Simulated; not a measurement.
# How the magnetic order of GdCo₃B₂ melts

GdCo₃B₂ in the hexagonal space group P6/mmm; a = 5.059 Å and c = 3.019 Å. Classical Heisenberg spins (768 of them), simulated by Monte Carlo with exchange couplings computed with PBEsol with a Hubbard term (U − J = 6.0 eV on Gd, a chosen value on which the result depends).

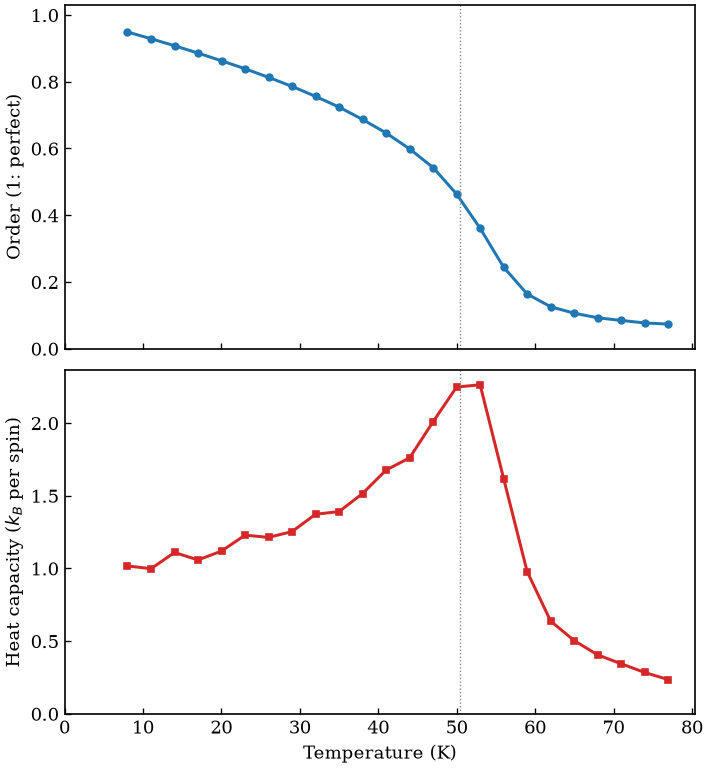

The heat capacity peaks near 50 K, where the ferromagnetic order breaks down. Mean-field theory with the same couplings puts the transition at 69 K, about 40 % higher, because it leaves out the fluctuations of neighbouring spins. Couplings and temperature belong to the order that was computed; the real material may order differently. Above the peak a little order remains because the simulated piece of crystal is finite, and the scatter of the points is statistical. Towards low temperature the heat capacity tends to one k_B per spin, not to zero: the spins are classical vectors.

Run time: 22 min on 4 threads of Arm Neoverse V2, shared host (SCF, exchange couplings and bands, from a saved state, PBEsol+U, spin-polarised, GdCo3B2, 6 atoms, k-mesh 8×8×12, cutoff 420 eV). The earlier runs whose files it reads are not counted.
